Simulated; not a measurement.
**Geometry relaxation of MnSe (part 1 of 2)**

The run: geometry relaxation of MnSe (F-43m, 2 atoms in the cell). Method and program: DFT PBEsol, scalar-relativistic, plane waves, PAW, spin-polarised.

The structure derives from an entry of the Crystallography Open Database. It belongs to a series of runs on one base structure; here: relaxed again at 3 GPa on a finer mesh. Figures and captions count atoms from 1; the log counts them from 0 in places.

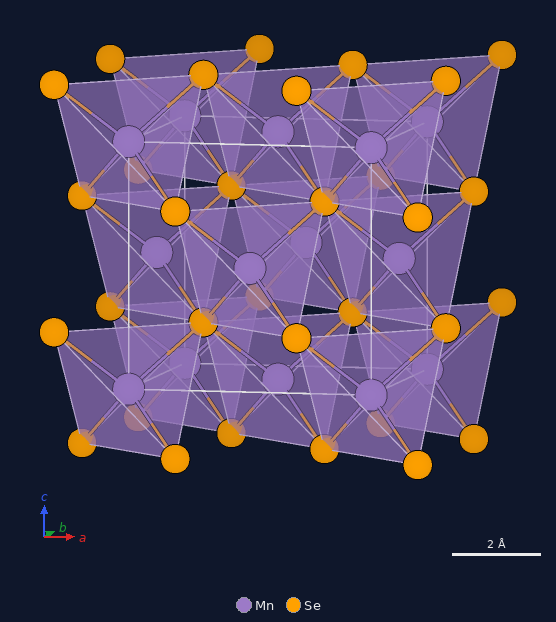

Figure 1. The structure as given in the input (polyhedral view of the cell 4 times as large as that of the calculation, set on its symmetry axes, seen slightly off an axis; polyhedra are completed across the faces of the cell). An atom can appear more than once, as a periodic image.

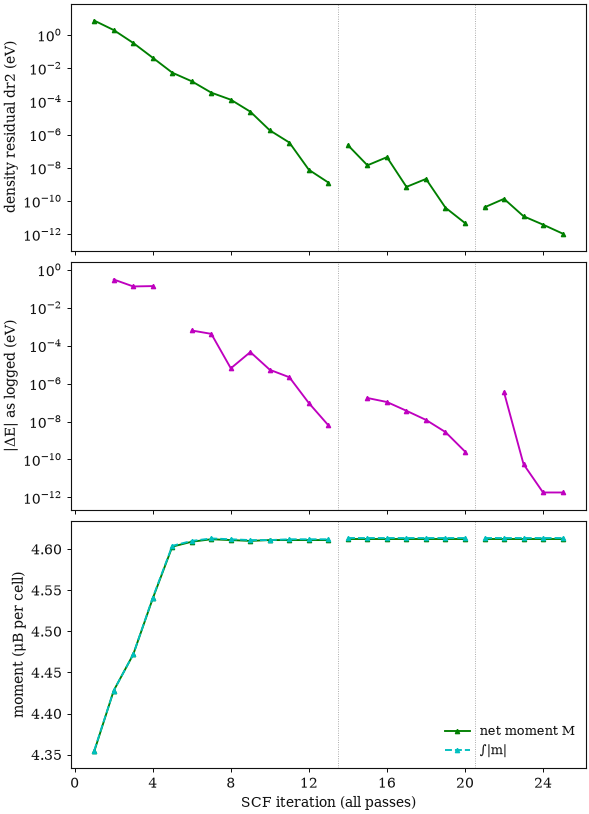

Figure 2. Convergence of the self-consistent field: density residual dr2, size of the energy change and magnetic moment against the SCF iteration. The dotted lines part the SCF passes of the relaxation: geometry steps, rejected trials and re-solves on a re-selected basis. The passes take 13, 7 and 5 iterations. The net moment goes from 4.4 to 4.6 μB per cell.

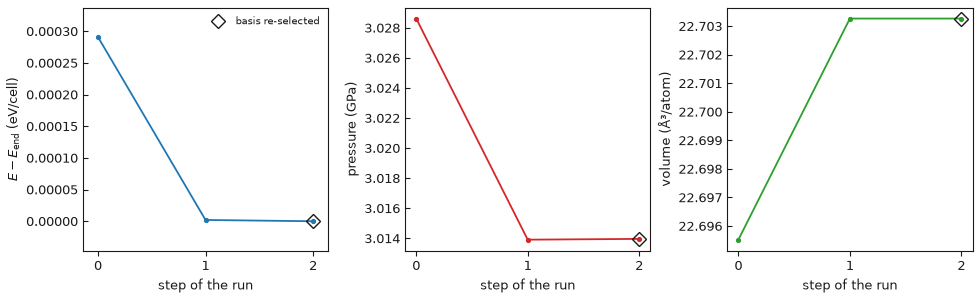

Figure 3. Progress of the relaxation, step by step (the first geometry is step 0 here and step 1 in the log). Over 1 geometry step the energy falls by 0.3 meV per cell of the calculation. With the target pressure of 3 GPa, the enthalpy E + pV changes by +0.0 meV per cell of the calculation. All forces vanish by symmetry, so only the cell relaxes. The pressure goes from 3.03 to 3.01 GPa. The atoms keep their places (all moves are under 0.005 Å). The cell stays as it was. The space group stays F-43m (No. 216). A last SCF at the same geometry on a re-selected plane-wave basis shifts the energy by next to nothing (0.0 meV per cell of the calculation).

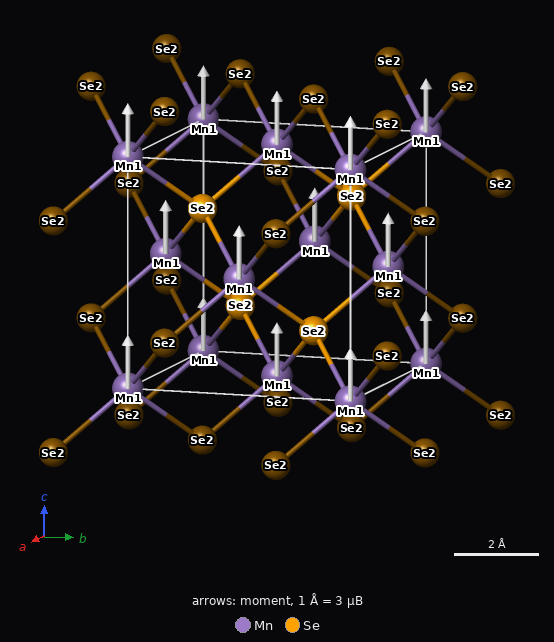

Figure 4. Magnetic moments of the sites as white arrows (ball-and-stick view of the cell 4 times as large as that of the calculation, set on its symmetry axes, seen slightly off an axis; neighbours outside the cell are drawn fainter; atoms are numbered from 1 in the order of the input); small moments hardly show. The run is collinear, so the axis drawn is arbitrary. Site moments: Mn1 (3.95 μB); Se2 (0.06 μB). They are counted near the atoms and needn't add up to the moment of the cell.

The input and output of the run follow.

### Input file
```yaml
crystal:
  lattice:
    - [0.0, 2.8312622242, 2.8312622242]
    - [2.8312622242, 0.0, 2.8312622242]
    - [2.8312622242, 2.8312622242, 0.0]
  atoms:
    - { symbol: Mn, position: [0.0, 0.0, 0.0], spin: 4.35 }
    - { symbol: Se, position: [0.75, 0.75, 0.75] }
basis:
  ecutwfc: 420
kpoints:
  mp_grid: { grid: [14, 14, 14] }
hamiltonian:
  xc: pbesol
scf:
  occupations: { method: gaussian, width: 0.2 }
output:
  forces: true
  stress: true
  eigenvalues: true
  populations: true
magnetization:
  spin_polarized: true
relax:
  adjacent_minimum: "off"
  f_tol: 0.001
  max_steps: 60
  cell: { stress_tol: 0.02, p_target: 3.0 }
```

Launch command:
```bash
dft run input.yaml --threads 1 --pin off --max-ram 3072MiB --backend cpu --events-out ev --progress --plain --runs-dir out
```

### What the program printed
```
Engine: dft, aarch64-unknown-linux-gnu
Pseudopotentials: kind: paw
Pseudopotential: Mn, paw, valence charge 15, recommended cutoff 420 eV (normal), Mn.paw
Pseudopotential: Se, paw, valence charge 16, recommended cutoff 420 eV (normal), Se.paw
Functional definition: PBEsol
  exchange = pbesol_x
  correlation = pbesol_c
Crystal: 2 atoms, lattice volume = 45.391 Å³
Basis set: ecut = 420 eV, 893 PW (Γ), exchange–correlation on 54×54×54 points (8 copies of the dense FFT grid, shifted against one another)
Bands: 22, of which v1, the nominal top of the filled ones, is band 16 counted from 1 (15 counted from 0)
Symmetry: 24 space group operations
Space group: F-43m (ITA 216), of the structure as read, at distance tolerance 3.6e-5 Å
Magnetic group: BNS 216.74 (UNI 1576), of the structure as read, at distance tolerance 3.6e-5 Å
k-points: 104 of 2744 (time reversal used)
Non-local potential: Mn, projectors of the file, l = 0: 3, l = 1: 2, l = 2: 3, l = 3: 1
Non-local potential: Se, projectors of the file, l = 0: 2, l = 1: 2, l = 2: 3, l = 3: 1
PAW form: soft (Blöchl's): semilocal exchange-correlation on the pseudo side does not see the compensation charge
PAW frozen core: Mn, regenerated for the run's functional, and the local potential with it (the file was generated under x = pbe(κ = 0.804, μ = 0.2195149727645171), c = pbe(β = 0.06672455060314922))
PAW frozen core: Se, regenerated for the run's functional, and the local potential with it (the file was generated under x = pbe(κ = 0.804, μ = 0.2195149727645171), c = pbe(β = 0.06672455060314922))
PAW one-centre angular grid: Mn, 590 points (default); XC on 64 Gauss nodes
PAW one-centre angular grid: Se, 590 points (default); XC on 64 Gauss nodes
Initial density: superposition of atomic densities (chi_scale 0.1, normalization cell, long waves kept (reshape's long-wave potential 0.00 eV rms))
Starting moments: Σ|m| = 4.35 μB on 1 of 2 sites
Initial wavefunctions: pseudopotential atomic-orbital guess
Functional: x = pbesol(κ = 0.804, μ = 0.12345679012345678), c = pbesol(β = 0.046)
SCF iter   1: F=—  HF=-9293.794822 eV  |F-HF|=—  |Δ(HF+E_count)|=         —  Δρ=6.99e-2 (↑6.99e-2 ↓5.41e-2)  dr2=7.35e0  dr2_m=5.72e-2  M=4.354 μB ∫|m|=4.355 μB  β_m=0.30  ethr=3.10e-3  ⟨swp⟩=4.8  Hψ=18204  notcnv=0
Mixer restart at iter 1: flushing history
preconditioner: auto → Kerker (q_TF=auto, 2.560 Å⁻¹)  [metal: Δε(μ)=0.025 eV  Ē_g=9.260 eV  σ=0.200 eV  W_gap=0.07  n_scr=14 (ndim 8)  ℏωp=19.9 eV  f_vac=0.016  D(μ)=2.02/eV (n_scr^D=14)]
spin=Collinear: Kerker preconditioning applied to the charge; magnetization (m = ρ↑ − ρ↓) channel mixes plain (no charge-response kernel on spin).
SCF iter   2: F=—  HF=-9293.487432 eV  |F-HF|=—  |Δ(HF+E_count)|=   3.07e-1  Δρ=2.88e-2 (↑2.88e-2 ↓2.76e-2)  dr2=1.97e0  dr2_m=8.80e-3  M=4.428 μB ∫|m|=4.428 μB  β_m=0.41  ethr=3.10e-3  ⟨swp⟩=2.8  Hψ=10946  notcnv=0  defer=198
SCF iter   3: F=—  HF=-9293.355813 eV  |F-HF|=—  |Δ(HF+E_count)|=   1.32e-1  Δρ=1.22e-2 (↑1.08e-2 ↓1.22e-2)  dr2=3.30e-1  dr2_m=4.79e-3  M=4.472 μB ∫|m|=4.472 μB  β_m=0.64  ethr=3.10e-3  ⟨swp⟩=2.3  Hψ=7773  notcnv=0  defer=214
SCF iter   4: F=—  HF=-9293.217338 eV  |F-HF|=—  |Δ(HF+E_count)|=   1.38e-1  Δρ=6.22e-3 (↑5.49e-3 ↓6.22e-3)  dr2=4.25e-2  dr2_m=4.46e-4  M=4.540 μB ∫|m|=4.541 μB  β_m=0.82  ethr=1.06e-3  ⟨swp⟩=2.1  Hψ=7300  notcnv=0  defer=219
SCF iter   5: F=—  HF=-9293.241039 eV  |F-HF|=—  |Δ(HF+E_count)|=         —  Δρ=3.66e-3 (↑2.70e-3 ↓3.66e-3)  dr2=5.38e-3  dr2_m=3.53e-3  M=4.603 μB ∫|m|=4.604 μB  β_m=0.82  ethr=1.37e-4  ⟨swp⟩=2.3  Hψ=7256  notcnv=0  defer=215
Mixer restart at iter 5: flushing history
SCF iter   6: F=—  HF=-9293.241669 eV  |F-HF|=—  |Δ(HF+E_count)|=   6.30e-4  Δρ=1.25e-3 (↑1.09e-3 ↓1.25e-3)  dr2=1.63e-3  dr2_m=3.71e-4  M=4.609 μB ∫|m|=4.610 μB  β_m=0.91  ethr=1.74e-5  ⟨swp⟩=1.8  Hψ=5496  notcnv=0  defer=216
SCF iter   7: F=—  HF=-9293.242088 eV  |F-HF|=—  |Δ(HF+E_count)|=   4.18e-4  Δρ=3.53e-4 (↑3.53e-4 ↓3.15e-4)  dr2=3.37e-4  dr2_m=1.28e-6  M=4.612 μB ∫|m|=4.613 μB  β_m=0.85  ethr=5.25e-6  ⟨swp⟩=2.1  Hψ=6473  notcnv=0  defer=216
SCF iter   8: F=—  HF=-9293.242081 eV  |F-HF|=—  |Δ(HF+E_count)|=   6.39e-6  Δρ=2.71e-4 (↑1.68e-4 ↓2.71e-4)  dr2=1.27e-4  dr2_m=2.99e-6  M=4.611 μB ∫|m|=4.612 μB  β_m=0.92  ethr=1.09e-6  ⟨swp⟩=2.0  Hψ=7282  notcnv=0  defer=216
SCF iter   9: F=—  HF=-9293.242127 eV  |F-HF|=—  |Δ(HF+E_count)|=   4.59e-5  Δρ=2.08e-4 (↑2.08e-4 ↓8.14e-5)  dr2=2.42e-5  dr2_m=2.80e-6  M=4.610 μB ∫|m|=4.611 μB  β_m=0.78  ethr=4.08e-7  ⟨swp⟩=2.0  Hψ=5730  notcnv=0  defer=216
SCF iter  10: F=—  HF=-9293.242133 eV  |F-HF|=—  |Δ(HF+E_count)|=   5.33e-6  Δρ=5.86e-5 (↑3.87e-5 ↓5.86e-5)  dr2=1.81e-6  dr2_m=6.22e-7  M=4.611 μB ∫|m|=4.611 μB  β_m=0.83  ethr=7.81e-8  ⟨swp⟩=2.0  Hψ=7303  notcnv=0  defer=216
SCF iter  11: F=—  HF=-9293.242135 eV  |F-HF|=—  |Δ(HF+E_count)|=   2.16e-6  Δρ=1.75e-5 (↑1.60e-5 ↓1.75e-5)  dr2=3.35e-7  dr2_m=2.11e-9  M=4.611 μB ∫|m|=4.612 μB  β_m=0.91  ethr=5.85e-9  ⟨swp⟩=2.0  Hψ=5920  notcnv=0  defer=216
SCF iter  12: F=—  HF=-9293.242135 eV  |F-HF|=—  |Δ(HF+E_count)|=   9.37e-8  Δρ=1.82e-6 (↑1.75e-6 ↓1.82e-6)  dr2=7.68e-9  dr2_m=6.23e-11  M=4.611 μB ∫|m|=4.612 μB  β_m=0.96  ethr=1.08e-9  ⟨swp⟩=2.2  Hψ=7135  notcnv=0  defer=216
SCF iter  13: F=-9293.242135 eV  HF=-9293.242135 eV  |F-HF|=2.87e-10  |Δ(HF+E_count)|=   6.30e-9  Δρ=7.11e-7 (↑6.64e-7 ↓7.11e-7)  dr2=1.31e-9  dr2_m=4.34e-12  M=4.611 μB ∫|m|=4.612 μB  ethr=2.48e-11  ⟨swp⟩=4.9  Hψ=16776  notcnv=0
SCF 1 converged in 13 iterations: F = -9293.242135 eV  dr2 = 1.31e-9
  greatest PAW one-centre occupation: 1.003 electrons in one spin orbital (limit 2), on the Mn atom at site 0 (counted from 0), in its partial waves of l = 1
relax step   1: F+E_penalty+E_count = -9293.24213485 eV  Δ(F+E_penalty+E_count) = +0.000e0 eV  max|allowed force component| = 6.592e-17 eV/Å  Δτ_max = 0.0000 Å  P = +3.029 GPa  Ω = 45.391 Å³  (13 SCF iters, dr2 threshold 1.00e-7 eV, accepted)
Crystal: 2 atoms, lattice volume = 45.407 Å³
Initial density: handed on by an earlier stage of this run
Starting moments: Σ|m| = 4.35 μB on 1 of 2 sites; this step starts from the density that it was given
Initial wavefunctions: those handed on with the density
iter 1 solved again at ethr=7.28e-10 eV; its pass at ethr=3.10e-3 eV (dr2=2.26e-7 eV) is discarded
```

Time and hardware: the PBEsol cell relaxation behind this (2 atoms in its input) needed 77 s (wall time) on one thread of Arm Neoverse V1, with a peak memory of 0.5 GiB. The host was shared, so the time is rough. The program was a development build.
